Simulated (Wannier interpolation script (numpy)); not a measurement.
# The intrinsic spin Hall effect of TaC

TaC in the cubic space group Fm3̄m, a = 4.446 Å. PBE with spin–orbit coupling in Quantum ESPRESSO, Wannier interpolation from 5 × 5 × 5 to 120 × 120 × 120 k-points, with Fermi occupations at 300 K. In σ^z_xy the upper letter is the direction of the spin, the lower ones those of current and field. The unit, (ħ/e) S/cm, gives half the numbers of ħ/2e. In this cubic crystal one number holds for every such set of perpendicular axes, up to the sign.

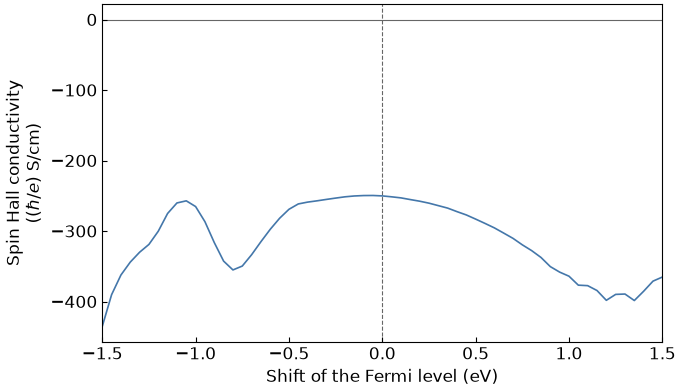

**How large is the spin Hall conductivity at the Fermi level?** −250 (ħ/e) S/cm.

**Does the sign change within the plot, and where?** No.

**Would a small change of filling matter?** Not much: within ±0.1 eV the value runs from −253 to −250 (ħ/e) S/cm.

Other potentials or Wannier functions can move such values by a tenth or more. Small kinks in the curve can come from the finite mesh. The shift moves the filling alone; the bands stay those of the pure crystal. What impurities add to the effect isn't part of this sum.

Values given without a source come from calculations.

Measured cost of this study's runs, whether or not they are used above (PBE, spin-orbit, TaC, 2 atoms, cutoff 952.4 eV), on shared hosts:

| program | run | k-mesh | hardware | wall time |
| --- | --- | --- | --- | --- |
| Quantum ESPRESSO's pw.x | SCF | 8×8×8 | 4 MPI ranks of AMD EPYC 7R43 (Zen 3) | 24 s |
| Quantum ESPRESSO's pw.x | states at fixed density | 5×5×5 | 4 MPI ranks of AMD EPYC 7R43 (Zen 3) | 1.8 min |
| Wannier interpolation script | sums over meshes up to 120×120×120 | 5×5×5 | 4 threads of AMD EPYC 7R43 (Zen 3) | 2.5 min |

Each time is that of one step. Some steps read the files of earlier runs, which need not all be listed here.
